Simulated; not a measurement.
# Bi2Te2Se (R-3m): converging the G0W0 gap

How do accuracy and time trade against each other in G0W0 on Bi2Te2Se (R-3m)?

Program: an electronic-structure code. Level of theory: G0W0 on r2SCAN, plane waves, PAW. Results are calculated unless marked as measured.

### 1. The starting structure

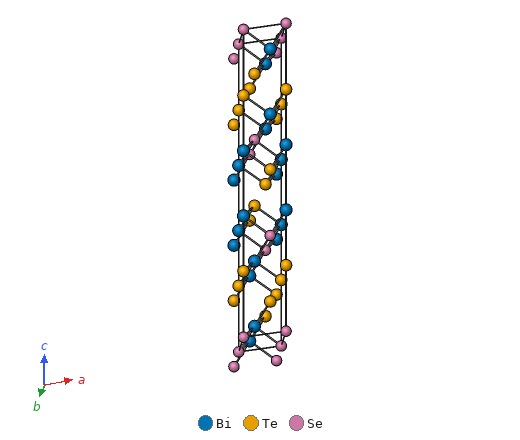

The starting structure, seen from a free direction (bismuth blue, tellurium orange, selenium pink). 1×2×1 cells are drawn. This picture shows the conventional cell, with its axes. Bonds to atoms that aren't drawn are left out. Some periodic images of atoms are drawn too.

Geometry: measured lattice cell, ions relaxed with r2SCAN; the structure entry is the Materials Project's. The runs that relaxed it are not among those shown. Spin-orbit coupling is left out unless a step names it. The default PAW set here is soft_2. Its files were made with PBE.

### 2. 156 empty bands, screening to 57 eV

Now the one-shot GW correction: screening in the RPA, then the self-energy of the levels asked for.

Contents of input.yaml:

```yaml
crystal:
  lattice:
    - [2.15335, 1.243237, 9.998467]
    - [-2.15335, 1.243237, 9.998467]
    - [0.0, -2.486474, 9.998467]
  atoms:
    - { symbol: Bi, position: [0.6058320132, 0.6058320132, 0.6058320132] }
    - { symbol: Bi, position: [0.3941679868, 0.3941679868, 0.3941679868] }
    - { symbol: Te, position: [0.2144078156, 0.2144078156, 0.2144078156] }
    - { symbol: Te, position: [0.7855921844, 0.7855921844, 0.7855921844] }
    - { symbol: Se, position: [0.0, 0.0, 0.0] }
kpoints:
  mp_grid: { grid: [4, 4, 4] }
hamiltonian:
  xc: r2scan
scf:
  occupations: { method: fixed }
gw:
  n_empty_bands: 156
  ecut_chi: 57
  qp_bands: [v2, c2]
  qp_kpoints: band_edges
  screening: { model: contour_deformation }
```

Run with:

```sh
$ dft run input.yaml --threads 3 --pin off --max-ram 92160MiB --backend cuda --events-out ev --progress --plain --runs-dir out --devices 1 --max-vram 13GiB  # rebuilt from the run's record
```

Numbers of over 12 decimals in the logs are rounded to 6 here.

The log of the run:

```text
GPUs: using 1 of 1 available (devices: 1).
Engine: dft, x86_64-unknown-linux-gnu
Pseudopotentials: kind: paw
Pseudopotential: Bi, paw, valence charge 15, recommended cutoff 500 eV (meta_gga), Bi.paw
Pseudopotential: Te, paw, valence charge 16, recommended cutoff 500 eV (meta_gga), Te.paw
Pseudopotential: Se, paw, valence charge 16, recommended cutoff 500 eV (meta_gga), Se.paw
Functional definition: r2SCAN
  parameter k0 = 0.174
  parameter k1 = 0.065
  parameter a1 = 4.9479
  exchange = r2scan_x(k0 = k0, k1 = k1, a1 = a1)
  correlation = r2scan_c
device memory: the entry about to start is reckoned to put 4.5 GiB on a device that reports 40.8 GiB free (of which the cap on the GPU budget leaves the run 13.0 GiB)
GPU FFT provider: cuFFT
GPU libraries: cuBLAS 13.8.2, cuFFT 12.4.0, cuSOLVER 12.3.4
Crystal: 5 atoms, lattice volume = 160.603 Å³
Basis set: ecut = 500 eV, 4087 PW (Γ), exchange–correlation on 320×320×320 points (64 copies of the dense FFT grid, shifted against one another)
Bands: 47, of which v1, the nominal top of the filled ones, is band 39 counted from 1 (38 counted from 0)
Symmetry: 12 space group operations
Space group: R-3m (ITA 166), of the structure as read, at distance tolerance 5.4e-5 Å
k-points: 13 of 64
Non-local potential: Bi, projectors of the file, l = 0: 2, l = 1: 2, l = 2: 2, l = 3: 2
Non-local potential: Te, projectors of the file, l = 0: 2, l = 1: 2, l = 2: 2, l = 3: 2
Non-local potential: Se, projectors of the file, l = 0: 2, l = 1: 2, l = 2: 3, l = 3: 1
PAW form: soft (Blöchl's): semilocal exchange-correlation on the pseudo side does not see the compensation charge
PAW frozen core: Bi, regenerated for the run's functional (the file was generated under x = pbe(κ = 0.804, μ = 0.219515), c = pbe(β = 0.066725))
PAW frozen core: Te, regenerated for the run's functional (the file was generated under x = pbe(κ = 0.804, μ = 0.219515), c = pbe(β = 0.066725))
PAW frozen core: Se, regenerated for the run's functional (the file was generated under x = pbe(κ = 0.804, μ = 0.219515), c = pbe(β = 0.066725))
PAW one-centre angular grid: Bi, 590 points (default); XC on 160 Gauss nodes
PAW one-centre angular grid: Te, 590 points (default); XC on 160 Gauss nodes
PAW one-centre angular grid: Se, 590 points (default); XC on 160 Gauss nodes
Initial density: superposition of atomic densities (neutral atoms: chi_scale 0, normalization atom), corrected by the library's trained network
Initial wavefunctions: pseudopotential atomic-orbital guess
GPU buffer pool allocated for 512000 grid points (all kernels)
GPU transforms: local potential: pruned to the plane-wave sphere, on 75×75×75; band sums: pruned to the plane-wave sphere, on 80×80×80
Functional: x = r2scan, c = r2scan; τ floored in thin density (d = 2e-4 eV/Å³)
SCF iter   1: F=—  HF=-44291.528452 eV  |F-HF|=—  |Δ(HF+E_count)|=         —  Δρ=3.79e-3  dr2=3.50e-2  dr2_τ=8.09e-3  ethr=1.77e-3  ⟨swp⟩=4.9  Hψ=2123  notcnv=0  defer=68
preconditioner: auto → Resta (q_TF=auto, 2.419 Å⁻¹)  ε∞=3.8  [insulator: Δε(μ)=0.327 eV  Ē_g=9.265 eV  n_scr=42 (ndim 8)  ℏωp=15.5 eV  f_vac=0.020  ε∞_Penn≈3.8]
SCF iter   2: F=—  HF=-44291.542288 eV  |F-HF|=—  |Δ(HF+E_count)|=   1.38e-2  Δρ=2.03e-3  dr2=9.15e-3  dr2_τ=2.58e-4  ethr=4.48e-5  ⟨swp⟩=2.8  Hψ=1270  notcnv=0  defer=75
SCF iter   3: F=—  HF=-44291.542663 eV  |F-HF|=—  |Δ(HF+E_count)|=   3.75e-4  Δρ=9.19e-4  dr2=2.15e-3  dr2_τ=5.63e-5  ethr=1.17e-5  ⟨swp⟩=3.0  Hψ=738  notcnv=0  defer=75
SCF iter   4: F=—  HF=-44291.542949 eV  |F-HF|=—  |Δ(HF+E_count)|=   2.86e-4  Δρ=3.02e-4  dr2=2.12e-4  dr2_τ=3.91e-6  ethr=2.76e-6  ⟨swp⟩=2.5  Hψ=907  notcnv=0  defer=75
SCF iter   5: F=—  HF=-44291.542991 eV  |F-HF|=—  |Δ(HF+E_count)|=   4.23e-5  Δρ=1.01e-4  dr2=2.01e-5  dr2_τ=3.24e-7  ethr=2.72e-7  ⟨swp⟩=2.0  Hψ=1095  notcnv=0  defer=61
SCF iter   6: F=—  HF=-44291.542996 eV  |F-HF|=—  |Δ(HF+E_count)|=   4.79e-6  Δρ=2.33e-5  dr2=9.88e-7  dr2_τ=3.14e-8  ethr=2.58e-8  ⟨swp⟩=2.0  Hψ=1095  notcnv=0  defer=32
SCF iter   7: F=-44291.542996 eV  HF=-44291.542996 eV  |F-HF|=4.76e-8  |Δ(HF+E_count)|=   5.60e-7  Δρ=6.32e-6  dr2=9.20e-8  dr2_τ=4.22e-9  ethr=1.28e-10  ⟨swp⟩=10.4  Hψ=3267  notcnv=0
SCF 1 converged in 7 iterations: F = -44291.542996 eV  dr2 = 9.20e-8
  greatest PAW one-centre occupation: 1.000 electrons in one spin orbital (limit 2), on the Se atom at site 4 (counted from 0), in its partial waves of l = 2
device memory: the entry about to start is reckoned to put 5.1 GiB (of the 5.1 GiB reckoned in all, the device holds 0.1 GiB already) on a device that reports 41.1 GiB free (of which the cap on the GPU budget leaves the run 13.0 GiB)
NSCF: frozen V_eff on 13 k-points
the band table was solved once the SCF had ended and its energy, with any forces and stress, was formed, with the checks that follow a solve (2679 applications of the Hamiltonian). They found nothing against the state; the energy, forces and stress were not computed again (output.eigenvalues in the input reference)
device memory: the entry about to start is reckoned to put 2.8 GiB on a device that reports 40.5 GiB free (of which the cap on the GPU budget leaves the run 13.0 GiB)
NSCF: frozen V_eff on 13 k-points
G₀W₀ screening: q 1/13
[... further progress lines ...]
device memory: the entry about to start is reckoned to put 0.9 GiB on a device that reports 61.4 GiB free (of which the cap on the GPU budget leaves the run 13.0 GiB)
NSCF: frozen V_eff on 1 k-points
device memory: the entry about to start is reckoned to put 0.9 GiB on a device that reports 60.8 GiB free (of which the cap on the GPU budget leaves the run 13.0 GiB)
NSCF: frozen V_eff on 1 k-points
device memory: the entry about to start is reckoned to put 0.9 GiB on a device that reports 59.9 GiB free (of which the cap on the GPU budget leaves the run 13.0 GiB)
NSCF: frozen V_eff on 1 k-points
SCF converged after 7 iterations
Free energy (F): -44291.542996 eV
Harris-Foulkes:  -44291.542996 eV  (|F-HF|=4.76e-8)
Internal energy: -44291.542996 eV  (E = F + TS)
E sigma→0 (E₀):  -44291.542996 eV
Fermi energy:    9.056196 eV
--- Per-component energies (eV) ---
  E_band       = -1168.770568
  E_kinetic    = 1080.146674
  E_local      = -8332.325905  (includes V_loc(G=0)·N_el)
  E_nonlocal   = -90.313760
  E_hartree    = 3971.711327
  E_xc         = -611.791217
  E_vxc        = -643.427225  (∫ρ·V_xc dr)
  E_paw        = -32674.206444  (= ΣΔE_a)
  E_vpaw       = -1166.509282  (= ΣTr[D̂ρ^β])
  E_aug_tail   = -0.000834  (compensation charges beyond the density's cutoff)
  E_vtau       = 40.241579  (kinetic-family band-sum trace: ∫τ·v_τ [+ j·A + Jᵃ·Aᵃ] dr)
  E_ewald      = -7635.318872
  E_core_change = 0.556035  (= ΣΔE_core)
  E_smearing   = -0.000000  (= −TS)
  E_closure    = -0.000000  (closes the sum)
  Σ components = -44291.542996   (vs F -44291.542996, Δ=0.00e0)
--- Band table (eV; the first three rows and the last of 13) ---
  k-point 0: bands = [... 35 lower, 7.4552, 7.9951, 7.9951, 9.0562, 9.4080, 10.0919, 10.0919, 11.2292, ... 4 higher]
  k-point 1: bands = [... 35 lower, 7.0907, 7.8216, 7.9565, 8.4017, 10.2213, 10.9849, 11.1756, 11.7870, ... 4 higher]
  k-point 2: bands = [... 35 lower, 6.2115, 6.7667, 7.8397, 8.4107, 10.0003, 10.6982, 12.1469, 12.2841, ... 4 higher]
  k-point 12: bands = [... 35 lower, 7.6566, 7.7320, 7.7320, 8.4636, 9.9502, 10.4382, 10.4382, 11.0935, ... 4 higher]
--- G₀W₀: contour deformation, 8 samples at zero and on the imaginary axis and 1 off it, 64 q-points, 156 empty bands' worth ---
  eigenvalues of the whole cell's RPA ε∞ on this k-mesh (on a slab, of 1 + 4πα/V) = 24.4811, 24.4811, 32.2600; static W/v taken at q = 0 is 0.044739
  bands read: the sum over 195 bands ends inside a degenerate multiplet in 2 slots, whose members it reads at an even weight; the widest, k=0: bands 195 to 196 (counted from 1) at 1/2 each
  gw.qp_kpoints: band_edges: 6 of 13 stored k-points solved, in 1 pass; an edge of the gap read off the rows below is read off those points alone
    valence top: of the k-points left out ik 12 came nearest to being solved in a further pass, in band 39 (counted from 1, as in the quasiparticle table): it holds the edge there only if its correction is more favourable than any solved in that band by at least 0.582 eV; those differ by 0.057 eV
    conduction bottom: of the k-points left out ik 12 came nearest to being solved in a further pass, in band 40 (counted from 1, as in the quasiparticle table): it holds the edge there only if its correction is more favourable than any solved in that band by at least 0.542 eV; those differ by 0.101 eV
  `?` marks the rows in doubt; gw_qp.tsv's column doubts and the gw_qp event give each row's grounds
    ik  band        ε_KS         Σx   Σc(E_QP)       V_xc       Z   E_QP_lin       E_QP  E_QP is
     0    38      7.9951   -15.8505     1.5760   -14.4162  0.7556     8.1365     8.1369  root
     0    39      9.0562   -15.0736     0.5454   -14.7309  0.7726     9.2589     9.2590  root
     0    40      9.4080    -9.8323    -2.5886   -12.6326  0.7890     9.6198     9.6198  root
     0    41     10.0919    -9.9265    -2.7261   -13.0424  0.7770    10.4366    10.4817  root ?
     2    38      7.8397   -16.1005     1.7196   -14.5422  0.7526     8.0005     8.0009  root
     2    39      8.4107   -15.4337     1.0665   -14.5394  0.7668     8.5828     8.5829  root
     2    40     10.0003    -9.5354    -2.8186   -12.6007  0.7869    10.2475    10.2469  root
     2    41     10.6982    -9.8222    -2.8565   -13.0706  0.7753    11.0456    11.0901  root
     4    38      7.9367   -15.4779     1.3180   -14.3209  0.7553     8.0972     8.0977  root
     4    39      8.0840   -15.7342     1.4360   -14.4771  0.7541     8.2623     8.2629  root
     4    40     10.8304    -9.9207    -2.9491   -13.1829  0.7731    11.1499    11.1435  root ?
     4    41     11.0816   -10.2273    -3.0332   -13.6596  0.7665    11.4420    11.4807  root
     6    38      7.3424   -15.9525     2.0074   -14.0843  0.7301     7.4809     7.4816  root
     6    39      7.9865   -15.6756     1.3680   -14.4702  0.7611     8.1488     8.1491  root
     6    40     10.5248    -9.1806    -2.8748   -12.2914  0.7853    10.7612    10.7608  root
     6    41     10.8557    -9.2830    -3.1789   -12.7172  0.7571    11.1140    11.1110  root
     7    38      7.8984   -15.7916     1.6078   -14.3218  0.7526     8.0360     8.0364  root
     7    39      8.7203   -14.4068     0.4515   -14.1112  0.7698     8.8761     8.8762  root
     7    40      9.7321   -10.4832    -2.4759   -13.2160  0.7754     9.9908     9.9890  root
     7    41     10.2425   -10.0110    -2.7835   -13.1878  0.7724    10.5948    10.6358  root ?
     8    38      7.9807   -16.0960     1.6579   -14.6114  0.7545     8.1535     8.1539  root
     8    39      8.7176   -15.6849     0.9949   -14.9031  0.7688     8.9304     8.9306  root
     8    40      9.9646    -9.8113    -2.8001   -12.8793  0.7850    10.2335    10.2325  root
     8    41     10.6731   -10.0594    -2.8845   -13.3516  0.7728    11.0460    11.0808  root
```

Run time: 32 s. Hardware: 1 × NVIDIA H100 80GB HBM3 (shared by 6 runs) with 3 threads of AMD EPYC 7R13 (Zen 3), shared host; peak memory 2.7 GiB.

Reading the cycles: dr2 is the Hartree energy of the density residual (eV), the measure of convergence; HF is the Harris–Foulkes estimate of the energy, which meets the free energy F at convergence.

This step gave:

```
bands summed                                 : 195
RPA ε∞ on this mesh (eigenvalues)            : 24.48, 24.48, 32.26
plane waves in the screening matrix          : 169
q-points in the mesh                         : 64
G0W0 gap on the mesh                         : 0.3608 eV
k of the valence top                         : 0, 0, 0
k of the conduction bottom                   : 0, 0, 0
starting gap on the mesh                     : 0.3518 eV
Z at the valence top                         : 0.7726
Z at the conduction bottom                   : 0.7890
least direct G0W0 gap on the computed points : 0.3608 eV
```

The gap on the mesh goes from 0.35 eV to 0.36 eV, a correction of +0.01 eV. Between the two edge states, bare exchange in place of the xc potential would open the gap by 3.14 eV, and correlation takes back 3.13 eV.

### 3. 443 empty bands, screening to 114 eV

Another rung: the empty bands reach about as high as the screening cutoff, so the two stay in balance.

Changes to input.yaml since step 2:

```diff
@@ -18,4 +18,4 @@
 gw:
-  n_empty_bands: 156
-  ecut_chi: 57
+  n_empty_bands: 443
+  ecut_chi: 114
   qp_bands: [v2, c2]
```

The log of the run:

```text
GPUs: using 1 of 1 available (devices: 1).
[...]
GPU FFT provider: cuFFT
GPU libraries: cuBLAS 13.8.2, cuFFT 12.4.0, cuSOLVER 12.3.4
Crystal: 5 atoms, lattice volume = 160.603 Å³
Basis set: ecut = 500 eV, 4087 PW (Γ), exchange–correlation on 320×320×320 points (64 copies of the dense FFT grid, shifted against one another)
Bands: 47, of which v1, the nominal top of the filled ones, is band 39 counted from 1 (38 counted from 0)
Symmetry: 12 space group operations
[...]
k-points: 13 of 64
[...]
GPU buffer pool allocated for 512000 grid points (all kernels)
[...]
SCF iter   1: F=—  HF=-44291.528452 eV  |F-HF|=—  |Δ(HF+E_count)|=         —  Δρ=3.79e-3  dr2=3.50e-2  dr2_τ=8.09e-3  ethr=1.77e-3  ⟨swp⟩=4.9  Hψ=2123  notcnv=0  defer=68
[...]
SCF iter   7: F=-44291.542996 eV  HF=-44291.542996 eV  |F-HF|=4.76e-8  |Δ(HF+E_count)|=   5.60e-7  Δρ=6.32e-6  dr2=9.20e-8  dr2_τ=4.22e-9  ethr=1.28e-10  ⟨swp⟩=10.4  Hψ=3267  notcnv=0
SCF 1 converged in 7 iterations: F = -44291.542996 eV  dr2 = 9.20e-8
[...]
NSCF: frozen V_eff on 13 k-points
[...]
G₀W₀ screening: q 1/13
[... further progress lines ...]
[...]
SCF converged after 7 iterations
Free energy (F): -44291.542996 eV
[...]
Internal energy: -44291.542996 eV  (E = F + TS)
E sigma→0 (E₀):  -44291.542996 eV
Fermi energy:    9.056196 eV
[...]
--- Band table (eV; the first three rows and the last of 13) ---
  k-point 0: bands = [... 35 lower, 7.4552, 7.9951, 7.9951, 9.0562, 9.4080, 10.0919, 10.0919, 11.2292, ... 4 higher]
  k-point 1: bands = [... 35 lower, 7.0907, 7.8216, 7.9565, 8.4017, 10.2213, 10.9849, 11.1756, 11.7870, ... 4 higher]
  k-point 2: bands = [... 35 lower, 6.2115, 6.7667, 7.8397, 8.4107, 10.0003, 10.6982, 12.1469, 12.2841, ... 4 higher]
  k-point 12: bands = [... 35 lower, 7.6566, 7.7320, 7.7320, 8.4636, 9.9502, 10.4382, 10.4382, 11.0935, ... 4 higher]
[...]
0    38      7.9951   -15.8505     1.2165   -14.4162  0.7525     7.7765     7.7773  root
     0    39      9.0562   -15.0736     0.1550   -14.7309  0.7693     8.8686     8.8685  root
     0    40      9.4080    -9.8323    -2.9011   -12.6326  0.7871     9.3073     9.3073  root
     0    41     10.0919    -9.9265    -3.0946   -13.0424  0.7748    10.1132    10.1132  root
     2    38      7.8397   -16.1005     1.3639   -14.5422  0.7493     7.6448     7.6453  root
     2    39      8.4107   -15.4337     0.6971   -14.5394  0.7633     8.2133     8.2135  root
     2    40     10.0003    -9.5354    -3.1306   -12.6007  0.7849     9.9350     9.9350  root
     2    41     10.6982    -9.8222    -3.2294   -13.0706  0.7730    10.7172    10.7172  root
[...]
8    38      7.9807   -16.0960     1.2954   -14.6114  0.7510     7.7912     7.7915  root
     8    39      8.7176   -15.6849     0.6062   -14.9031  0.7652     8.5418     8.5420  root
     8    40      9.9646    -9.8113    -3.1225   -12.8793  0.7829     9.9101     9.9101  root
     8    41     10.6731   -10.0594    -3.2584   -13.3516  0.7705    10.7069    10.7068  root
```

Run time: 72 s. Hardware: 1 × NVIDIA H100 80GB HBM3 (shared by 6 runs) with 3 threads; peak memory 3.4 GiB; 2.2 min of CPU time.

Numbers from this step:

| Property | Result |
| --- | --- |
| bands summed | 482 |
| RPA ε∞ on this mesh (eigenvalues) | 24.42, 24.42, 32.24 |
| plane waves in the screening matrix | 449 |
| q-points in the mesh | 64 |
| G0W0 gap on the mesh | 0.4387 eV |
| k of the valence top | 0, 0, 0 |
| k of the conduction bottom | 0, 0, 0 |
| starting gap on the mesh | 0.3518 eV |
| Z at the valence top | 0.7693 |
| Z at the conduction bottom | 0.7871 |
| least direct G0W0 gap on the computed points | 0.4387 eV |

Against the run with 4×4×4 mesh, 156 empty bands, screening to 57 eV, the gap moves by +0.08 eV.

### 4. 955 empty bands, screening to 190 eV

Changes to input.yaml since step 3:

```diff
@@ -18,4 +18,4 @@
 gw:
-  n_empty_bands: 443
-  ecut_chi: 114
+  n_empty_bands: 955
+  ecut_chi: 190.0
   qp_bands: [v2, c2]
```

The log of the run:

```text
GPUs: using 1 of 1 available (devices: 1).
[...]
GPU FFT provider: cuFFT
GPU libraries: cuBLAS 13.8.2, cuFFT 12.4.0, cuSOLVER 12.3.4
Crystal: 5 atoms, lattice volume = 160.603 Å³
Basis set: ecut = 500 eV, 4087 PW (Γ), exchange–correlation on 320×320×320 points (64 copies of the dense FFT grid, shifted against one another)
Bands: 47, of which v1, the nominal top of the filled ones, is band 39 counted from 1 (38 counted from 0)
[...]
2    41     10.6982    -9.8222    -3.3556   -13.0706  0.7726    10.5911    10.5910  root
[...]
8    38      7.9807   -16.0960     1.1593   -14.6114  0.7506     7.6496     7.6554  root
     8    39      8.7176   -15.6849     0.3849   -14.9031  0.7645     8.3431     8.3207  root
     8    40      9.9646    -9.8113    -3.2616   -12.8793  0.7824     9.7711     9.7710  root
     8    41     10.6731   -10.0594    -3.3897   -13.3516  0.7700    10.5756    10.5755  root
[key lines of the parts left out:]
SCF converged after 7 iterations
Free energy (F): -44291.542996 eV
Fermi energy:    9.056196 eV
```

The job ended after 2.5 min (1 × NVIDIA H100 80GB HBM3 (shared by 6 runs) with 3 threads; peak memory 5.4 GiB; 4.4 min of CPU time).

Numbers from this step:

* bands summed: 994
* RPA ε∞ on this mesh (eigenvalues): 24.42, 24.42, 32.23
* plane waves in the screening matrix: 971
* G0W0 gap on the mesh: 0.5104 eV
* k of the valence top: 0, 0, 0
* k of the conduction bottom: 0, 0, 0
* starting gap on the mesh: 0.3518 eV
* least direct G0W0 gap on the computed points: 0.5104 eV

Against the run with 4×4×4 mesh, 443 empty bands, screening to 114 eV, the gap moves by +0.07 eV.

(Continued in part 2 of 2.)

[Paths, hosts, dates, memory and timing lines, banners, echoed tables and standing remarks are left out of the program output.]

[Logs are printed without paths, hosts, clocks, repeated set-up lines and the standing remarks that a program may print on its own settings, such as how far it seeks lower states.]

[Runs of the session that timed out or met a known fault of the program may be left out.]

[Cells called generated may have been cut or substituted from an entry of the Crystallography Open Database or the Materials Project.]

[Hosts, paths, dates, database ids (printed as entryN), source tags and the programs' standing remarks are cut or masked in the printed files.]
